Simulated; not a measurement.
Take the following structure.

```yaml
crystal:
  lattice:
    - [5.24907, 0.00000, 0.00000]
    - [-2.62453, 4.54583, 0.00000]
    - [0.00000, 0.00000, 7.05900]
  atoms:
    - { symbol: La, position: [0.00000, 0.00000, 0.50000] }
    - { symbol: La, position: [0.00000, 0.00000, 0.00000] }
    - { symbol: Ni, position: [0.50000, 0.00000, 0.25600] }
    - { symbol: Ni, position: [0.50000, 0.50000, 0.25600] }
    - { symbol: Ni, position: [0.00000, 0.50000, 0.25600] }
    - { symbol: Ni, position: [0.00000, 0.50000, 0.74400] }
    - { symbol: Ni, position: [0.50000, 0.50000, 0.74400] }
    - { symbol: Ni, position: [0.50000, 0.00000, 0.74400] }
    - { symbol: Ni, position: [0.33333, 0.66667, 0.00000] }
    - { symbol: Ni, position: [0.66667, 0.33333, 0.00000] }
    - { symbol: B, position: [0.33333, 0.66667, 0.50000] }
    - { symbol: B, position: [0.66667, 0.33333, 0.50000] }
```

Before looking at a picture, describe the arrangement of atoms.

Answer. The formula is LaNi₄B. Space group P6/mmm (No. 191), lattice primitive hexagonal. In the cell are 2 La, 8 Ni, 2 B, which makes 2 formula units. Numbers of contacts at bonding distance: La 18, Ni 9 to 12 (mean 11.2) and B 9.

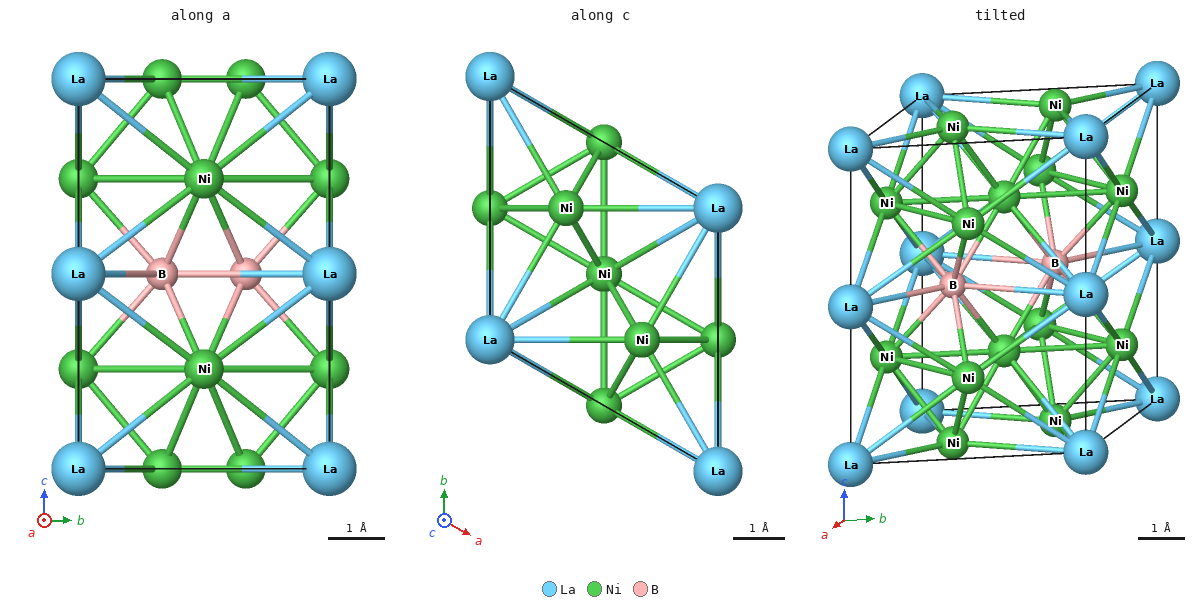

Structure drawing (ball-and-stick), viewed along the a axis, along the c axis and slightly off an axis. Lines trace the edges of the conventional unit cell. Colours: lanthanum blue, nickel green, boron pink.

Provenance: a structure as deposited in the Crystallography Open Database, with elements exchanged, so it need not be a known form of the compound. Earlier steps of the study, as a rule a relaxation of our own, may have changed the cell and positions, so they can lie some per cent off the listed ones. The program was used for an electronic-structure calculation on it.

At this level of theory the run's own cell isn't at rest (stretched, at -11 GPa and forces up to 2.1 eV/Å), so its distances can differ from those at equilibrium, the more so the softer the solid.

Time and hardware: the r2SCAN single point behind this (12 atoms in its input) needed 56 s (wall time) on 8 threads of Arm Neoverse V1, with a peak memory of 2 GiB. Launch command: `dft run input.yaml --threads 8 --pin off --max-ram 14336MiB --backend cpu --events-out ev --progress --plain --runs-dir out`. The host was shared, so the time is rough. The program was a development build.
